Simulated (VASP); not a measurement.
# VSe2 under strain

How does the pressure of VSe2 answer to a change of volume? The bands are shown for each cell. All runs use PBEsol. Left out of this account: 1 further run (fields: a reference on another mesh). The start is a computed cell from the Materials Project.

Calculated with VASP 6.6.1; PBEsol, spin-polarised from a ferromagnetic start (one magnetic atom a cell); plane waves and PAW (V_sv, Se).

## 1. Set-up

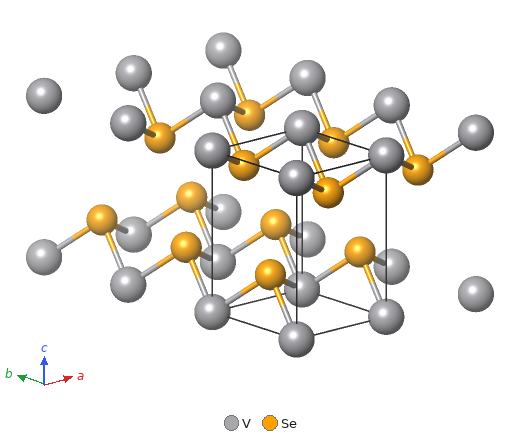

The starting structure, seen from a free direction (vanadium grey, selenium orange). 2×3×1 cells are drawn. Bonds to atoms that aren't drawn are left out. Some periodic images of atoms are drawn too.

As a file:

```xyz
3
Lattice="3.4263 0.0000 0.0000 -1.7132 2.9673 0.0000 0.0000 0.0000 6.3497" Properties=species:S:1:pos:R:3 pbc="T T T"
V     0.0000    0.0000    0.0000
Se    1.7132    0.9891    4.8177
Se    0.0000    1.9782    1.5320
```

## 2. Bands, cell as listed

The mesh alone shows little of the dispersion and can miss band extrema, so KPOINTS_OPT adds a path through the symmetry points after the self-consistent cycle. PBEsol restores the gradient expansion of exchange and is tuned for the cells of solids.

Input file INCAR:

```
SYSTEM = VSe2
PREC = Accurate
ENCUT = 400
EDIFF = 1E-06
NELM = 100
ISMEAR = -1
SIGMA = 0.05
LREAL = .FALSE.
ALGO = Normal
GGA = PS
NBANDS = 29
ISPIN = 2
MAGMOM = 2 0 0
LASPH = .TRUE.
LMAXMIX = 4
LORBIT = 11
LWAVE = .FALSE.
LCHARG = .FALSE.
KPAR = 4
```

Input file POSCAR:

```
VSe2
1.0
    3.4263092216      0.0000000000      0.0000000000
   -1.7131546108      2.9672708271      0.0000000000
    0.0000000000      0.0000000000      6.3497077700
V Se
1 2
Direct
    0.0000000000      0.0000000000      0.0000000000
    0.6666666700      0.3333333300      0.7587290600
    0.3333333300      0.6666666700      0.2412709400
```

Input file KPOINTS:

```
Automatic mesh
0
Gamma
10 10 5
0 0 0
```

Input file KPOINTS_OPT:

```
Line mode
16
Line-mode
Reciprocal
  0.00000000   0.00000000   0.00000000 GAMMA
  0.50000000   0.00000000   0.00000000 M

  0.50000000   0.00000000   0.00000000 M
  0.33333333   0.33333333   0.00000000 K

  0.33333333   0.33333333   0.00000000 K
  0.00000000   0.00000000   0.00000000 GAMMA

  0.00000000   0.00000000   0.00000000 GAMMA
  0.00000000   0.00000000   0.50000000 A

  0.00000000   0.00000000   0.50000000 A
  0.50000000   0.00000000   0.50000000 L

  0.50000000   0.00000000   0.50000000 L
  0.33333333   0.33333333   0.50000000 H

  0.33333333   0.33333333   0.50000000 H
  0.00000000   0.00000000   0.50000000 A

  0.50000000   0.00000000   0.50000000 L
  0.50000000   0.00000000   0.00000000 M

  0.33333333   0.33333333   0.00000000 K
  0.33333333   0.33333333   0.50000000 H
```

PAW data sets: V_sv and Se (PBE family, release 64).

Started as:

```bash
$ mpirun -np 4 vasp_std
```

The program printed:

```text
[banner, memory and clock lines left out]
running    4 mpi-ranks, on    1 nodes
 distrk:  each k-point on    1 cores,    4 groups
 distr:  one band on    1 cores,    1 groups

 POSCAR found type information on POSCAR V Se
 POSCAR found :  2 types and       3 ions
|                                                                             |
|               ----> ADVICE to this user running VASP <----                  |
|                                                                             |
|     You enforced a specific xc type in the INCAR file but a different       |
|     [... a line on the potential file left out ...]
|     I HOPE YOU KNOW WHAT YOU ARE DOING!                                     |
|                                                                             |

 LDA part: xc-table for (Slater+PW92), standard interpolation
 POSCAR, INCAR and KPOINTS ok, starting setup
 FFT: planning ... GRIDC
 FFT: planning ... GRID_SOFT
 FFT: planning ... GRID
 WAVECAR not read
 entering main loop
       N       E                     dE             d eps       ncg     rms          rms(c)
DAV:   1     0.168029639355E+03    0.16803E+03   -0.98294E+03  6944   0.662E+02
DAV:   2    -0.139902929481E+02   -0.18202E+03   -0.17424E+03  7337   0.218E+02
DAV:   3    -0.221581769236E+02   -0.81679E+01   -0.80939E+01  8178   0.472E+01
DAV:   4    -0.222149782393E+02   -0.56801E-01   -0.56784E-01  7633   0.427E+00
DAV:   5    -0.222152868372E+02   -0.30860E-03   -0.30859E-03  7865   0.340E-01    0.209E+01
DAV:   6    -0.254421823386E+02   -0.32269E+01   -0.58500E+01  7375   0.344E+01    0.269E+01
DAV:   7    -0.203783642727E+02    0.50638E+01   -0.87644E+01  7839   0.386E+01    0.100E+01
DAV:   8    -0.195164736792E+02    0.86189E+00   -0.20382E+00  7596   0.695E+00    0.411E+00
DAV:   9    -0.194095191069E+02    0.10695E+00   -0.36042E-01  7786   0.272E+00    0.128E+00
DAV:  10    -0.194034676282E+02    0.60515E-02   -0.47266E-02  7636   0.981E-01    0.709E-01
DAV:  11    -0.194051452424E+02   -0.16776E-02   -0.19331E-02  7198   0.463E-01    0.169E-01
DAV:  12    -0.194055873670E+02   -0.44212E-03   -0.12164E-03  7598   0.146E-01    0.142E-01
DAV:  13    -0.194058929728E+02   -0.30561E-03   -0.59682E-04  7518   0.838E-02    0.860E-02
DAV:  14    -0.194060079522E+02   -0.11498E-03   -0.42248E-04  7580   0.626E-02    0.378E-02
DAV:  15    -0.194060177079E+02   -0.97557E-05   -0.63101E-05  7664   0.321E-02    0.147E-02
DAV:  16    -0.194060195415E+02   -0.18336E-05   -0.10876E-05  7547   0.112E-02    0.473E-03
DAV:  17    -0.194060194810E+02    0.60531E-07   -0.66230E-07  4739   0.308E-03
   1 F= -.19406019E+02 E0= -.19400457E+02  d E =-.111254E-01  mag=     0.7501
 Start KPOINTS_OPT (optional k-point list driver)
k-point batch [1-58\144]
       N       E                     dE             ncg
DAV:   1    -0.861133207986E+04   -0.35648E+05     7032
DAV:   2    -0.189685525953E+05   -0.10357E+05     7461
DAV:   3    -0.193905004241E+05   -0.42195E+03     8001
DAV:   4    -0.193934926436E+05   -0.29922E+01     7743
DAV:   5    -0.193935107838E+05   -0.18140E-01     7783
DAV:   6    -0.193935110107E+05   -0.22689E-03     7870
DAV:   7    -0.193935110142E+05   -0.35187E-05     6346
DAV:   8    -0.193935110144E+05   -0.24991E-06     5448
[...]
k-point batch [117-144\144]
       N       E                     dE             ncg
DAV:   1     0.151319086118E+05   -0.27979E+05     3496
DAV:   2     0.104702590936E+05   -0.46616E+04     3597
DAV:   3     0.102663758361E+05   -0.20388E+03     3925
DAV:   4     0.102650007103E+05   -0.13751E+01     3642
DAV:   5     0.102649927381E+05   -0.79722E-02     3808
DAV:   6     0.102649926416E+05   -0.96504E-04     3778
DAV:   7     0.102649926402E+05   -0.14737E-05     3137
DAV:   8     0.102649926401E+05   -0.10349E-06     2451
```

Wall time 36 s (4 MPI ranks of Intel Xeon 6975P-C (Granite Rapids), shared host); peak memory 1.3 GiB.

The logs omit lines about the potential files and the build; timing stands in the text.

OUTCAR, selected parts (step 2):

```text
ion  position               nearest neighbor table
   1  0.000  0.000  0.000-   2 2.50   3 2.50   3 2.50   2 2.50   2 2.50   3 2.50
   2  0.667  0.333  0.759-   1 2.50   1 2.50   1 2.50
   3  0.333  0.667  0.241-   1 2.50   1 2.50   1 2.50

  LATTYP: Found a hexagonal cell.
 ALAT       =     3.4263092216
 C/A-ratio  =     1.8532208739

 Subroutine GETGRP returns: Found 12 space group operations
 (whereof 12 operations were pure point group operations)

The static configuration has the point symmetry D_3d.

 Found     58 irreducible k-points:

   k-points           NKPTS =     58   k-points in BZ     NKDIM =     58   number of bands    NBANDS=     29

   dimension x,y,z NGX =    24 NGY =   24 NGZ =   42
   dimension x,y,z NGXF=    48 NGYF=   48 NGZF=   84

   ENCUT  =  400.0 eV  29.40 Ry    5.42 a.u.   5.59  5.59 10.35*2*pi/ulx,y,z

   NELECT =      25.0000    total number of electrons

 k-points in reciprocal lattice and weights: Automatic mesh
   0.00000000  0.00000000  0.00000000       0.002
   0.10000000 -0.00000000  0.00000000       0.012
   0.20000000 -0.00000000  0.00000000       0.012
   0.30000000  0.00000000  0.00000000       0.012
   0.40000000  0.00000000  0.00000000       0.012
   0.50000000  0.00000000  0.00000000       0.006
   0.10000000  0.10000000  0.00000000       0.012
   0.20000000  0.10000000  0.00000000       0.024
   0.30000000  0.10000000  0.00000000       0.024
[...]
0.40000000  0.20000000  0.40000000       0.024
   0.30000000  0.30000000  0.40000000       0.024

 average (electrostatic) potential at core
       1 -76.3083       2 -53.5972       3 -53.5972

 E-fermi :   4.5464

 spin component 1
 k-point     1 :       0.0000    0.0000    0.0000
  band No.  band energies     occupation
    ...
      9       1.9435      1.00000
     10       3.9990      0.99998
     11       3.9990      0.99998
     12       4.0456      0.99996
     13       4.1427      0.99969
     14       5.1953      0.00000
     15       5.1953      0.00000
     16       7.5550      0.00000
     17       7.5550      0.00000
     18      10.0605      0.00000
    ...

 k-point     2 :       0.1000   -0.0000    0.0000
  band No.  band energies     occupation
    ...
      9       1.9822      1.00000
     10       3.4963      1.00000
     11       3.7654      1.00000
     12       4.0726      0.99992
     13       4.1647      0.99952
     14       4.9791      0.00017
     15       5.2995      0.00000
     16       7.0653      0.00000
     17       7.4641      0.00000
     18      10.6143      0.00000
    ...

 k-point     3 :       0.2000   -0.0000    0.0000
  band No.  band energies     occupation
    ...
      9       2.0536      1.00000
     10       2.1187      1.00000
     11       3.3843      1.00000
     12       3.8780      1.00000
     13       3.9813      0.99999
     14       4.9557      0.00028
     15       5.3097      0.00000
     16       6.7573      0.00000
     17       7.3681      0.00000
     18      11.3756      0.00000
    ...

 k-point     4 :       0.3000    0.0000    0.0000
  band No.  band energies     occupation
    ...
      9       0.8310      1.00000
     10       2.0399      1.00000
     11       3.0512      1.00000
     12       3.1921      1.00000
     13       3.8590      1.00000
     14       5.0959      0.00002
     15       5.1000      0.00002
     16       7.0142      0.00000
     17       7.4019      0.00000
     18      11.0625      0.00000
    ...

 k-point     5 :       0.4000    0.0000    0.0000
  band No.  band energies     occupation
    ...
      9       0.8956      1.00000
     10       1.9323      1.00000
     11       2.2509      1.00000
     12       3.2170      1.00000
     13       3.7728      1.00000
     14       4.8668      0.00165
     15       5.2038      0.00000
     16       7.1193      0.00000
     17       7.4690      0.00000
     18      10.6297      0.00000
    ...

 k-point     6 :       0.5000    0.0000    0.0000
  band No.  band energies     occupation
    ...
      9       1.3695      1.00000
     10       1.7995      1.00000
     11       1.8753      1.00000
     12       3.2591      1.00000
     13       3.7408      1.00000
     14       4.7709      0.01109
     15       5.2145      0.00000
     16       7.0594      0.00000
     17       7.4966      0.00000
     18      10.5201      0.00000
    ...

  Total       -2.4894466     -2.4894466     -0.9483467      0.0000000      0.0000000      0.0000000
  in kB      -61.7839853    -61.7839853    -23.5364103      0.0000000      0.0000000      0.0000000
  external PRESSURE =     -49.0347937 kB  Pullay stress =       0.0000000 kB

  energy-cutoff  :      400.00
  volume of cell :       64.56
      direct lattice vectors                 reciprocal lattice vectors
     3.426309222  0.000000000  0.000000000     0.291859238  0.168505010  0.000000000
    -1.713154611  2.967270827  0.000000000     0.000000000  0.337010020  0.000000000
     0.000000000  0.000000000  6.349707770     0.000000000  0.000000000  0.157487563

 POSITION                                       TOTAL-FORCE (eV/Angst)
 -----------------------------------------------------------------------------------
      0.00000      0.00000      0.00000         0.000000      0.000000      0.000000
      1.71315      0.98909      4.81771        -0.000000      0.000000      0.111745
     -0.00000      1.97818      1.53200        -0.000000      0.000000     -0.111745
 -----------------------------------------------------------------------------------
    total drift:                               -0.000000     -0.000000     -0.000000

  FREE ENERGIE OF THE ION-ELECTRON SYSTEM (eV)
  ---------------------------------------------------
  free  energy   TOTEN  =       -19.4060194810 eV

  energy  without entropy=      -19.3948941264  energy(sigma->0) =      -19.40045680

 total charge
# of ion       s       p       d       tot
------------------------------------------
    1        2.241   6.206   2.999  11.446
    2        1.480   2.303   0.045   3.827
    3        1.480   2.303   0.045   3.827
--------------------------------------------------
tot          5.201  10.811   3.089  19.101

 magnetization (x)
# of ion       s       p       d       tot
------------------------------------------
    1        0.012   0.006   0.780   0.798
    2       -0.001  -0.057   0.004  -0.053
    3       -0.001  -0.057   0.004  -0.053
--------------------------------------------------
tot          0.010  -0.107   0.789   0.692

[... 6 further parts left out ...]
```

The cell holds one magnetic atom, so no antiferromagnetic order fits into it. Spin-orbit coupling is off here; it would split degenerate levels. The PAW data sets were made with PBE, which is usual practice but a small mismatch for other functionals. At this level the cell is under a tension of 4.9 GPa, so at these settings it is away from equilibrium.

This step gave:

- SCF cycles: 17
- electrons: 25
- bands: 29
- irreducible k-points: 58
- symmetry operations: 12
- free energy (TOTEN): -19.41 eV
- energy at zero smearing: -19.40 eV
- Fermi energy: 4.546 eV
- pressure: -4.903 GPa
- moment of the cell, from the last line of the log: 0.7501 μB
- metallic: yes

Spin moment in the PAW sphere by atom:

```csv
atom,spin moment in the PAW sphere (μB)
V1,0.798
Se2,-0.053
Se3,-0.053
```

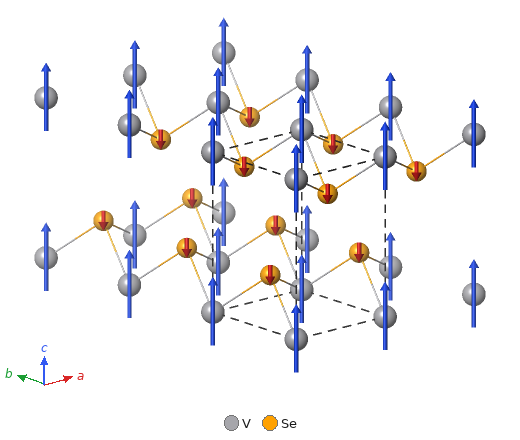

Spin moment in the PAW sphere as arrows, the longest 0.798 μB. Up and down stand for the sign. Arrows give size and sign along the axis of quantisation, drawn up and down the page. Each arrow also spans its atom, so small moments look longer than they are. The two directions have two colours. Bonds to atoms that aren't drawn are left out. 2×3×1 cells are drawn. Some periodic images of atoms are drawn too.

Spin up. The electronic bands at the labelled points (eV, zero at the Fermi level; # counts the bands kept):

```csv
point,#4,#5,#6,#7,#8,#9,#10,#11
Γ,-0.55,-0.55,-0.50,-0.40,0.65,0.65,3.01,3.01
M,-2.75,-2.67,-1.29,-0.81,0.22,0.67,2.51,2.95
K,-2.94,-2.83,-2.83,0.15,0.57,0.57,1.86,1.86
Γ,-0.55,-0.55,-0.50,-0.40,0.65,0.65,3.01,3.01
A,-2.59,-0.55,-0.55,0.16,0.54,0.54,3.17,3.17
L,-2.75,-1.72,-1.09,-1.05,0.22,0.65,2.63,3.08
H,-3.36,-2.54,-2.54,0.15,0.30,0.30,2.52,2.52
A,-2.59,-0.55,-0.55,0.16,0.54,0.54,3.17,3.17
jump to L,-2.75,-1.72,-1.09,-1.05,0.22,0.65,2.63,3.08
M,-2.75,-2.67,-1.29,-0.81,0.22,0.67,2.51,2.95
jump to K,-2.94,-2.83,-2.83,0.15,0.57,0.57,1.86,1.86
H,-3.36,-2.54,-2.54,0.15,0.30,0.30,2.52,2.52
```

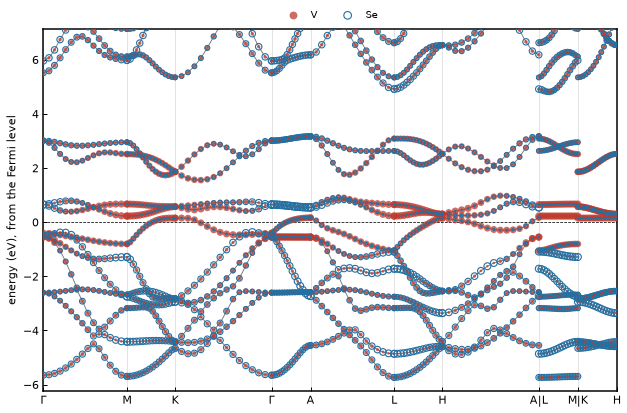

Electronic bands along the path; dots are coloured as in the legend, and their area grows with the weight.

Spin down. The electronic bands at the labelled points (eV, zero at the Fermi level; # counts the bands kept):

```csv
point,#3,#4,#5,#6,#7,#8,#9,#10
Γ,-2.36,-0.52,0.24,0.24,0.33,0.59,0.59,3.20
M,-2.98,-2.73,-2.45,-1.31,-0.17,1.03,1.50,2.86
K,-4.32,-2.93,-2.72,-2.72,0.96,1.28,1.28,2.23
Γ,-2.36,-0.52,0.24,0.24,0.33,0.59,0.59,3.20
A,-2.34,-2.34,0.23,0.23,0.48,0.48,0.89,3.36
L,-3.00,-2.55,-1.71,-1.11,-0.40,1.02,1.47,2.94
H,-4.30,-3.35,-2.41,-2.41,0.96,1.01,1.01,2.85
A,-2.34,-2.34,0.23,0.23,0.48,0.48,0.89,3.36
jump to L,-3.00,-2.55,-1.71,-1.11,-0.40,1.02,1.47,2.94
M,-2.98,-2.73,-2.45,-1.31,-0.17,1.03,1.50,2.86
jump to K,-4.32,-2.93,-2.72,-2.72,0.96,1.28,1.28,2.23
H,-4.30,-3.35,-2.41,-2.41,0.96,1.01,1.01,2.85
```

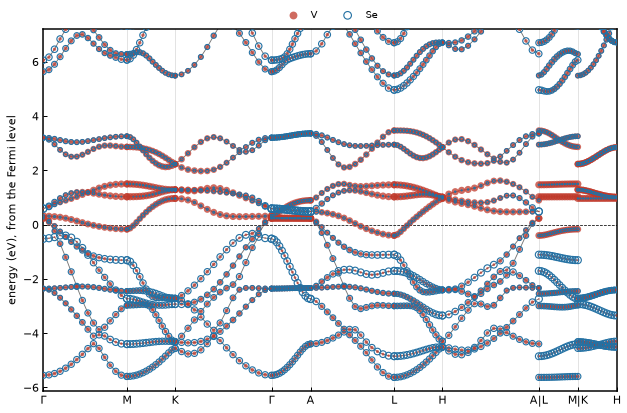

Electronic bands along the path; dots are coloured as in the legend, and their area grows with the weight.

Force by atom:

```csv
atom,x (eV/Å),y (eV/Å),z (eV/Å),size
V1,0.000,0.000,0.000,0.000
Se2,0.000,0.000,0.112,0.112
Se3,0.000,0.000,-0.112,0.112
```

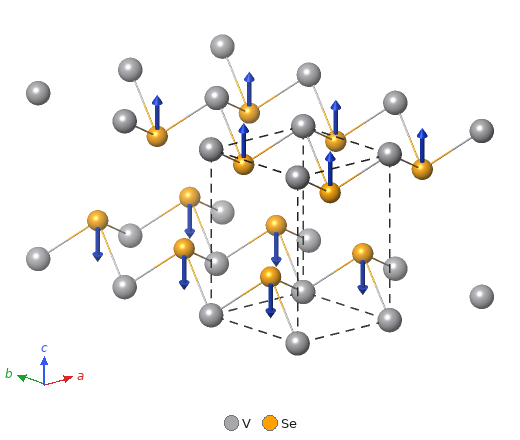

Force as arrows, the longest 0.112 eV/Å. Bonds to atoms that aren't drawn are left out. 2×3×1 cells are drawn. Some periodic images of atoms are drawn too.

There is no gap at this level.

(Continued in part 2 of 7.)

[Lines on the potential files, build, host, timing and source positions are cut from VASP's logs without a mark.]

[Logs are printed without paths, hosts, clocks, repeated set-up lines and the standing remarks that a program may print on its own settings, such as how far it seeks lower states.]

[Hosts, paths, dates, database ids (printed as entryN), source tags and the programs' standing remarks are cut or masked in the printed files.]

[A measured line is paired with the nearest computed mode of its activity, which favours agreement.]

[In band tables of VASP the shares of atoms and orbitals are scaled to a sum of 1 inside the atoms' spheres.]
